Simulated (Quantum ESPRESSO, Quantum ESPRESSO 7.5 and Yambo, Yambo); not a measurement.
**WS2 (2H monolayer): G0W0 with Yambo, start to end**

How does a plane-wave GW calculation on WS2 (2H monolayer) run from the first input to the gap?

Main program and level: Quantum ESPRESSO 7.5 and Yambo 5.3.0; PBE and many-body steps on it, plane waves.

**Experimental background.**

- Gap 2.238 ± 0.003 eV: free-particle direct gap at K; magneto-absorption of Rydberg excitons; 4 K; monolayer (exfoliated monolayer encapsulated in hBN) (“Revealing exciton masses and dielectric properties of monolayer semiconductors with high magnetic fields”, 2019, pmc:6744484).

- Gap 2.72 eV: quasiparticle gap from STS in WS2 area away from isolated Mo atoms; STS; 87 K; monolayer on graphite (“Microscopic basis for the band engineering of Mo1−xWxS2-based heterojunction”, 2015, pmc:4595798).

- Gap 2.14 eV: transport (quasiparticle) gap of monolayer from electron and hole threshold voltage difference; ionic liquid gated FET transport; 240 K; monolayer (exfoliated monolayer on SiO2/Si covered by DEME-TFSI ionic liquid) (“Mono- and Bilayer WS2 Light-Emitting Transistors”, 2014, arxiv:1403.7551).

- Gap 1.98 eV: optical gap, direct excitonic transition from PL (includes exciton binding); photoluminescence, 532 nm excitation; monolayer on graphene/SiO2 (“Deterministic direct growth of WS2 on CVD graphene arrays”, 2019, arxiv:1911.01101).

- Gap 1.97 eV: optical gap, A exciton PL peak; confocal photoluminescence; monolayer (as-grown CVD monolayer shell on sapphire) on sapphire (“Nanoscale Raman Characterization of a 2D Semiconductor Lateral Heterostructure Interface”, 2021, arxiv:2111.00135).

This is a selection; 30 further reports are not listed.

### 1. The structure

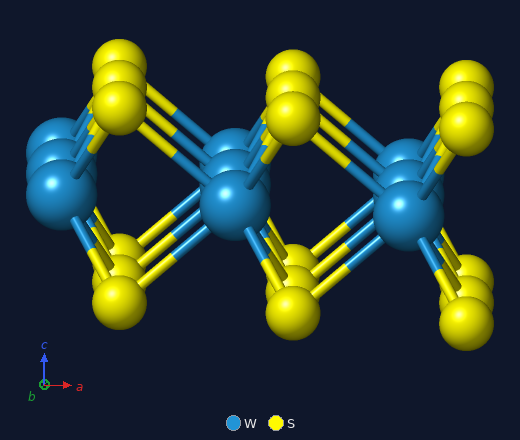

The starting structure, seen nearly edge on (tungsten blue, sulfur yellow). 3×3×1 cells are drawn.

The cell holds 3 atoms: 1 W and 2 S. Its edges and angles: a = 3.601 Å, b = 3.601 Å, c = 16.000 Å, α = 90.0°, β = 90.0°, γ = 120.0°. It derives from  ([{'formula': 'WS2', 'spacegroup': 194, 'source': 'prototype of the bulk crystal'}]). Vacuum lies along c.

The start is a generated structure, not a measured one. Spin-orbit coupling is left out unless a step names it.

### 2. Relaxation

This step: Quantum ESPRESSO 7.5; DFT, PBE, plane waves, norm-conserving pseudopotentials.

A relaxation at this level of theory: leftover forces would pass straight into the levels.

File pw.in:

```
&control
  calculation = 'vc-relax'
  prefix = 'x'
  outdir = 'o'
  pseudo_dir = 'pseudo'
  forc_conv_thr = 4e-4
  nstep = 60
/
&system
  ibrav = 0
  nat = 3
  ntyp = 2
  ecutwfc = 85.1
  nbnd = 18
  force_symmorphic = .true.
  occupations = 'smearing'
  smearing = 'fd'
  degauss = 0.002
/
&electrons
  conv_thr = 1e-9
  electron_maxstep = 80
  mixing_beta = 0.5
/
&ions
/
&cell
  press_conv_thr = 0.3
  cell_dofree = '2Dxy'
/
ATOMIC_SPECIES
  W 183.84 W.upf
  S 32.06 S.upf
CELL_PARAMETERS angstrom
  3.6013567800 -0.0000000000 0.0000000000
  -1.8006783900 3.1188664596 0.0000000000
  0.0000000000 0.0000000000 16.0000000000
ATOMIC_POSITIONS crystal
  W 0.3333333333 0.6666666667 0.5000000000
  S 0.6666666667 0.3333333333 0.6098839175
  S 0.6666666667 0.3333333333 0.3901160825
K_POINTS automatic
  9 9 1 0 0 0
```

On the command line:

```console
$ OMP_NUM_THREADS=1 mpirun -n 8 pw.x -nk 8 -in pw.in > pw.out
```

The program printed:

```text
Program PWSCF v.7.5 starts

     This program is part of the open-source Quantum ESPRESSO suite
     for quantum simulation of materials; please cite
         "P. Giannozzi et al., J. Phys.:Condens. Matter 21 395502 (2009);
         "P. Giannozzi et al., J. Phys.:Condens. Matter 29 465901 (2017);
         "P. Giannozzi et al., J. Chem. Phys. 152 154105 (2020);
     in publications or presentations arising from this work. More details at
     Message from routine setup:
     using ibrav=0 with symmetry is DISCOURAGED, use correct ibrav instead

     G-vector sticks info

     bravais-lattice index     =            0
     lattice parameter (alat)  =       6.8056  a.u.
     unit-cell volume          =    1212.7730 (a.u.)^3
     number of atoms/cell      =            3
     number of atomic types    =            2
     number of electrons       =        26.00
     number of Kohn-Sham states=           18
     kinetic-energy cutoff     =      85.1000  Ry
     charge density cutoff     =     340.4000  Ry
     scf convergence threshold =      1.0E-09
     mixing beta               =       0.5000
     number of iterations used =            8  plain     mixing
     energy convergence thresh.=      1.0E-04
     force convergence thresh. =      4.0E-04
     press convergence thresh. =      3.0E-01
     Exchange-correlation= PBE
                           (   1   4   3   4   0   0   0)
     nstep                     =           60

     celldm(1)=   6.805578  celldm(2)=   0.000000  celldm(3)=   0.000000
     celldm(4)=   0.000000  celldm(5)=   0.000000  celldm(6)=   0.000000

     crystal axes: (cart. coord. in units of alat)
               a(1) = (   1.000000  -0.000000   0.000000 )
               a(2) = (  -0.500000   0.866025   0.000000 )
               a(3) = (   0.000000   0.000000   4.442770 )

     reciprocal axes: (cart. coord. in units 2 pi/alat)
               b(1) = (  1.000000  0.577350 -0.000000 )
               b(2) = (  0.000000  1.154701 -0.000000 )
               b(3) = ( -0.000000 -0.000000  0.225085 )
     Pseudo is Norm-conserving + core correction, Zval = 14.0
     Generated using ONCVPSP code by D. R. Hamann
     Using radial grid of 1396 points,  8 beta functions with:
     Pseudo is Norm-conserving + core correction, Zval =  6.0
     Generated using ONCVPSP code by D. R. Hamann
     Using radial grid of 1146 points,  6 beta functions with:
     W                14.00   183.84000     W ( 1.00)
     S                 6.00    32.06000     S ( 1.00)

     12 Sym. Ops. (no inversion) found

   Cartesian axes

     site n.     atom                  positions (alat units)
         1        W      tau(   1) = (  -0.0000000   0.5773503   2.2213850  )
         2        S      tau(   2) = (   0.5000000   0.2886751   2.7095740  )
[...]
W                14.00   183.84000     W ( 1.00)
     S                 6.00    32.06000     S ( 1.00)

     12 Sym. Ops. (no inversion) found

   Cartesian axes

     site n.     atom                  positions (alat units)
         1        W      tau(   1) = (  -0.0000000   0.5109119   2.2213850  )
         2        S      tau(   2) = (   0.4424626   0.2554559   2.6577234  )
         3        S      tau(   3) = (   0.4424626   0.2554559   1.7850466  )

     number of k points=    12  Fermi-Dirac smearing, width (Ry)=  0.0020
                       cart. coord. in units 2pi/alat
[...]
k(   11) = (   0.2511198   0.5799362   0.0000000), wk =   0.2962963
        k(   12) = (   0.3766796   0.6524283   0.0000000), wk =   0.0493827

     Dense  grid:   100767 G-vectors     FFT dimensions: (  36,  36, 180)

     Initial potential from superposition of free atoms

     starting charge      25.9994, renormalised to      26.0000
     Starting wfcs are   18 randomized atomic wfcs

     per-process dynamical memory:    95.3 Mb

     Self-consistent Calculation

[...]
total energy              =    -196.03513113 Ry
[...]
iteration # 13     ecut=    85.10 Ry     beta= 0.50

     total energy              =    -196.03513113 Ry
     estimated scf accuracy    <          1.5E-10 Ry

     iteration # 14     ecut=    85.10 Ry     beta= 0.50

     End of self-consistent calculation

[...]
3.8739   6.0224

          k = 0.0000 0.2900 0.0000 ( 12571 PWs)   bands (ev):

   -73.4038 -37.6252 -37.6159 -37.5208 -13.3400 -12.1889  -4.8860  -3.6537
    -2.9571  -1.8739  -1.5016  -0.9093  -0.0318   2.9261   3.2208   3.6419
     4.5617   6.7282

          k = 0.0000 0.4350 0.0000 ( 12591 PWs)   bands (ev):

     [... further k-points ...]

     the Fermi energy is     1.6921 ev

!    total energy              =    -196.03513113 Ry
     estimated scf accuracy    <          1.1E-11 Ry
     smearing contrib. (-TS)   =      -0.00000000 Ry
     internal energy E=F+TS    =    -196.03513113 Ry

     The total energy is F=E-TS. E is the sum of the following terms:
     one-electron contribution =    -783.52445337 Ry
     hartree contribution      =     392.45814705 Ry
     xc contribution           =     -45.87679431 Ry
     ewald contribution        =     240.90796950 Ry

     convergence has been achieved in  14 iterations

     Forces acting on atoms (cartesian axes, Ry/au):

[...]
atom    2 type  2   force =     0.00000000    0.00000000    0.00007197
     atom    3 type  2   force =     0.00000000    0.00000000   -0.00007197

     Total force =     0.000102     Total SCF correction =     0.000011
     SCF correction compared to forces is large: reduce conv_thr to get better values

     Computing stress (Cartesian axis) and pressure

          total   stress  (Ry/bohr**3)                   (kbar)     P=        0.06
[...]
0.00000000   0.00000053   0.00000000            0.00        0.08        0.00
  -0.00000000  -0.00000000   0.00000019           -0.00       -0.00        0.03

     XML data file, charge density, pseudopotentials, collected wavefunctions

=------------------------------------------------------------------------------=
   JOB DONE.
=------------------------------------------------------------------------------=
```

Wall time 96 s (8 MPI ranks of Arm Neoverse V2, shared host); peak memory 1.2 GiB; 13 min of CPU time.

Step by step:

```csv
step,energy less that of the first step (eV),largest force (eV/Å),volume (Å³)
1,0.0000,3.5511,179.71
2,-0.8831,2.8913,173.32
3,-1.6989,1.8206,165.70
4,-2.3098,0.3006,154.60
5,-2.3848,1.0217,149.39
6,-2.4465,0.8997,146.09
7,-2.5064,0.4120,142.50
8,-2.5185,0.0276,140.65
9,-2.5185,0.0014,140.73
10,-2.5179,0.0019,140.73
```

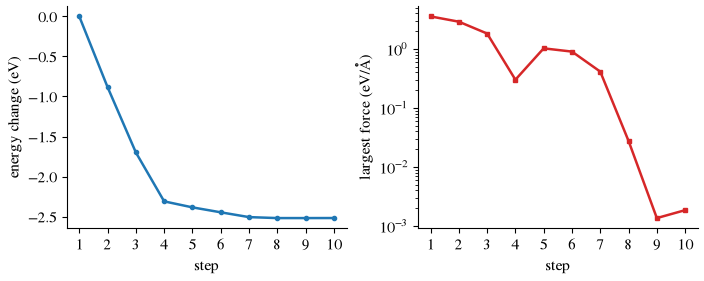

Energy and largest force along the relaxation.

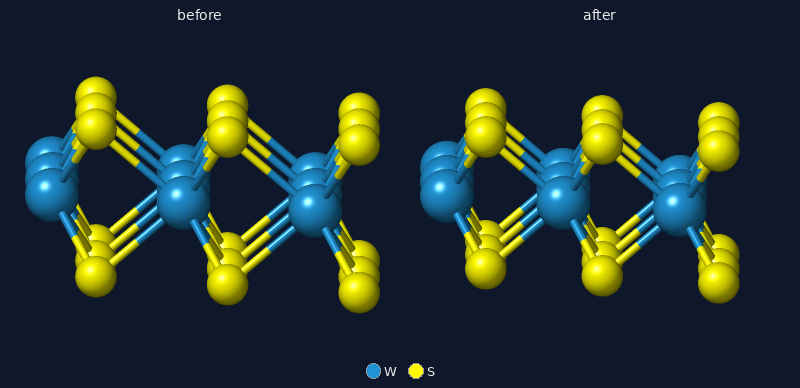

Before and after, at one scale.

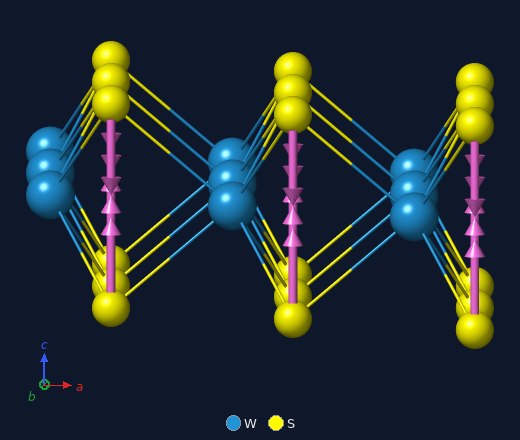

Displacements in the relaxation, exaggerated, measured against the changing cell; the longest in the cell stands for 0.19 Å. 3×3×1 cells are drawn.

```csv
cell as run,before,after,change
a (Å),3.601,3.187,-11.5 %
b (Å),3.601,3.187,-11.5 %
```

The atoms that moved most (Å, along periodic axes as changes of fractional coordinates times the final cell, across vacuum about the mean position):

```csv
atom,dx,dy,dz,length
S3,0.000,0.000,0.187,0.187
S2,0.000,0.000,-0.187,0.187
```

The relaxed structure:

```cif
data_structure
_symmetry_space_group_name_H-M 'P 1'
_symmetry_Int_Tables_number 1
_cell_length_a 3.1869
_cell_length_b 3.1869
_cell_length_c 16.0000
_cell_angle_alpha 90.000
_cell_angle_beta 90.000
_cell_angle_gamma 120.000
_cell_volume 140.73
loop_
_atom_site_label
_atom_site_type_symbol
_atom_site_fract_x
_atom_site_fract_y
_atom_site_fract_z
_atom_site_occupancy
W1 W 0.33333 0.66667 0.50000 1
S2 S 0.66667 0.33333 0.59821 1
S3 S 0.66667 0.33333 0.40179 1
```

### 3. Ground state

The ground-state density comes first.

File pw.in:

```
&control
  calculation = 'scf'
  prefix = 'x'
  outdir = 'o'
  pseudo_dir = 'pseudo'
  tprnfor = .true.
  tstress = .true.
/
&system
  ibrav = 0
  nat = 3
  ntyp = 2
  ecutwfc = 62.0
  nbnd = 18
  force_symmorphic = .true.
/
&electrons
  conv_thr = 1e-10
  electron_maxstep = 80
  mixing_beta = 0.5
/
ATOMIC_SPECIES
  W 183.84 W.upf
  S 32.06 S.upf
CELL_PARAMETERS angstrom
  3.1869316859 0.0000000000 0.0000000000
  -1.5934658430 2.7599638001 0.0000000000
  0.0000000000 0.0000000000 16.0000000000
ATOMIC_POSITIONS crystal
  W 0.3333333333 0.6666666667 0.5000000000
  S 0.6666666667 0.3333333333 0.5982131477
  S 0.6666666667 0.3333333333 0.4017868523
K_POINTS automatic
  12 12 1 0 0 0
```

The program printed:

```text
[banner, memory and clock lines left out]
Program PWSCF v.7.5 starts

     Message from routine setup:
     using ibrav=0 with symmetry is DISCOURAGED, use correct ibrav instead

     G-vector sticks info

     bravais-lattice index     =            0
     lattice parameter (alat)  =       6.0224  a.u.
     unit-cell volume          =     949.7137 (a.u.)^3
     number of atoms/cell      =            3
     number of atomic types    =            2
     number of electrons       =        26.00
     number of Kohn-Sham states=           18
     kinetic-energy cutoff     =      62.0000  Ry
     charge density cutoff     =     248.0000  Ry
     scf convergence threshold =      1.0E-10
     mixing beta               =       0.5000
     number of iterations used =            8  plain     mixing
     Exchange-correlation= PBE
                           (   1   4   3   4   0   0   0)

     celldm(1)=   6.022428  celldm(2)=   0.000000  celldm(3)=   0.000000
     celldm(4)=   0.000000  celldm(5)=   0.000000  celldm(6)=   0.000000

     crystal axes: (cart. coord. in units of alat)
               a(1) = (   1.000000   0.000000   0.000000 )
               a(2) = (  -0.500000   0.866025   0.000000 )
               a(3) = (   0.000000   0.000000   5.020503 )

     reciprocal axes: (cart. coord. in units 2 pi/alat)
               b(1) = (  1.000000  0.577350 -0.000000 )
               b(2) = (  0.000000  1.154701  0.000000 )
               b(3) = (  0.000000 -0.000000  0.199183 )
     Pseudo is Norm-conserving + core correction, Zval = 14.0
     Generated using ONCVPSP code by D. R. Hamann
     Using radial grid of 1396 points,  8 beta functions with:
     Pseudo is Norm-conserving + core correction, Zval =  6.0
     Generated using ONCVPSP code by D. R. Hamann
     Using radial grid of 1146 points,  6 beta functions with:
     W                14.00   183.84000     W ( 1.00)
     S                 6.00    32.06000     S ( 1.00)

     12 Sym. Ops. (no inversion) found

   Cartesian axes

     site n.     atom                  positions (alat units)
         1        W      tau(   1) = (  -0.0000000   0.5773503   2.5102515  )
         2        S      tau(   2) = (   0.5000000   0.2886751   3.0033309  )
         3        S      tau(   3) = (   0.5000000   0.2886751   2.0171721  )

     number of k points=    19
                       cart. coord. in units 2pi/alat
        k(    1) = (   0.0000000   0.0000000   0.0000000), wk =   0.0138889
        k(    2) = (   0.0000000   0.0962250   0.0000000), wk =   0.0833333
        k(    3) = (   0.0000000   0.1924501   0.0000000), wk =   0.0833333
        k(    4) = (   0.0000000   0.2886751   0.0000000), wk =   0.0833333
        k(    5) = (   0.0000000   0.3849002   0.0000000), wk =   0.0833333
        k(    6) = (   0.0000000   0.4811252   0.0000000), wk =   0.0833333
        k(    7) = (   0.0000000  -0.5773503   0.0000000), wk =   0.0416667
        k(    8) = (   0.0833333   0.1443376   0.0000000), wk =   0.0833333
        k(    9) = (   0.0833333   0.2405626   0.0000000), wk =   0.1666667
        k(   10) = (   0.0833333   0.3367877   0.0000000), wk =   0.1666667
     [... 7 further rows ...]
        k(   18) = (   0.2500000   0.5292377   0.0000000), wk =   0.1666667
        k(   19) = (   0.3333333   0.5773503   0.0000000), wk =   0.0277778

     Dense  grid:    62407 G-vectors     FFT dimensions: (  32,  32, 160)

     Initial potential from superposition of free atoms

     starting charge      25.9994, renormalised to      26.0000
     Starting wfcs are   18 randomized atomic wfcs

     per-process dynamical memory:    51.5 Mb

     Self-consistent Calculation

     iteration #  1     ecut=    62.00 Ry     beta= 0.50

     Threshold (ethr) on eigenvalues was too large:
     Diagonalizing with lowered threshold

     total energy              =    -196.01578828 Ry
     estimated scf accuracy    <       0.09601047 Ry

     iteration #  2     ecut=    62.00 Ry     beta= 0.50

     total energy              =    -196.02487284 Ry
     estimated scf accuracy    <       0.02864383 Ry

     iteration #  3     ecut=    62.00 Ry     beta= 0.50

     total energy              =    -196.03042314 Ry
     estimated scf accuracy    <       0.03230856 Ry

     iteration #  4     ecut=    62.00 Ry     beta= 0.50

     total energy              =    -196.03453311 Ry
     estimated scf accuracy    <       0.00073704 Ry

     iteration #  5     ecut=    62.00 Ry     beta= 0.50

     total energy              =    -196.03468669 Ry
     estimated scf accuracy    <       0.00037476 Ry

     iteration #  6     ecut=    62.00 Ry     beta= 0.50

     total energy              =    -196.03472203 Ry
     estimated scf accuracy    <       0.00001566 Ry

     iteration #  7     ecut=    62.00 Ry     beta= 0.50

     total energy              =    -196.03472791 Ry
     estimated scf accuracy    <       0.00000182 Ry

     iteration #  8     ecut=    62.00 Ry     beta= 0.50

     total energy              =    -196.03472776 Ry
     estimated scf accuracy    <       0.00000069 Ry

     iteration #  9     ecut=    62.00 Ry     beta= 0.50

     total energy              =    -196.03472795 Ry
     estimated scf accuracy    <       0.00000008 Ry

     iteration # 10     ecut=    62.00 Ry     beta= 0.50

     total energy              =    -196.03472795 Ry
     estimated scf accuracy    <       0.00000001 Ry

     iteration # 11     ecut=    62.00 Ry     beta= 0.50

     total energy              =    -196.03472796 Ry
     estimated scf accuracy    <          9.8E-10 Ry

     iteration # 12     ecut=    62.00 Ry     beta= 0.50

     total energy              =    -196.03472796 Ry
     estimated scf accuracy    <          1.1E-10 Ry

     iteration # 13     ecut=    62.00 Ry     beta= 0.50

     End of self-consistent calculation

          k = 0.0000 0.0000 0.0000 (  7833 PWs)   bands (ev):

   -73.4103 -37.6401 -37.4887 -37.4887 -14.0833 -12.4619  -5.6711  -2.1900
    -2.1900  -1.4560  -0.9677  -0.9677   0.6068   3.5180   3.5180   3.6644
     3.6644   5.5754

          k = 0.0000 0.0962 0.0000 (  7843 PWs)   bands (ev):

   -73.4092 -37.6360 -37.5110 -37.4939 -13.9700 -12.4200  -5.5349  -2.4869
    -2.0792  -1.8552  -1.1459  -0.7682   0.5483   3.3897   3.4196   3.5639
     3.7293   5.8697

          k = 0.0000 0.1925 0.0000 (  7875 PWs)   bands (ev):

   -73.4063 -37.6251 -37.5716 -37.5080 -13.6472 -12.3011  -5.1676  -3.1748
    -2.4987  -1.7739  -1.5618  -0.7578   0.2854   3.0003   3.3467   3.4352
     4.2152   6.3520

          k = 0.0000 0.2887 0.0000 (  7885 PWs)   bands (ev):

     [... further k-points ...]

     highest occupied, lowest unoccupied level (ev):     0.6478    2.4591

!    total energy              =    -196.03472796 Ry
     estimated scf accuracy    <          4.9E-11 Ry

     The total energy is the sum of the following terms:
     one-electron contribution =    -783.52397267 Ry
     hartree contribution      =     392.45804615 Ry
     xc contribution           =     -45.87677101 Ry
     ewald contribution        =     240.90796958 Ry

     convergence has been achieved in  13 iterations

     Forces acting on atoms (cartesian axes, Ry/au):

     atom    1 type  1   force =     0.00000000    0.00000000    0.00000000
     atom    2 type  2   force =    -0.00000000    0.00000000    0.00021541
     atom    3 type  2   force =     0.00000000   -0.00000000   -0.00021541

     Total force =     0.000305     Total SCF correction =     0.000022

     Computing stress (Cartesian axis) and pressure

          total   stress  (Ry/bohr**3)                   (kbar)     P=       -0.10
  -0.00000053  -0.00000000   0.00000000           -0.08       -0.00        0.00
  -0.00000000  -0.00000053   0.00000000           -0.00       -0.08        0.00
   0.00000000   0.00000000  -0.00000098            0.00        0.00       -0.14

     XML data file, charge density, pseudopotentials, collected wavefunctions
```

Run time: 9.5 s. Hardware: 8 MPI ranks; peak memory 0.72 GiB; 75 s of CPU time.

This step gave:

```yaml
total_energy: -2667.1884 eV
gap: 1.811 eV
k_of_the_valence_top: 0.3333, 0.3333, 0
k_of_the_conduction_bottom: 0.3333, 0.3333, 0
least_direct_gap: 1.811 eV
pressure: -0.01 GPa
```

The gap is direct, at (0.333, 0.333, 0.000).

[end of part 1 of 3]

[Paths, hosts, dates, memory and timing lines, banners, echoed tables and standing remarks are left out of the program output.]

[Logs are printed without paths, hosts, clocks, repeated set-up lines and the standing remarks that a program may print on its own settings, such as how far it seeks lower states.]

[Runs of the session that timed out or met a known fault of the program may be left out.]

[Hosts, paths, dates, database ids (printed as entryN), source tags and the programs' standing remarks are cut or masked in the printed files.]
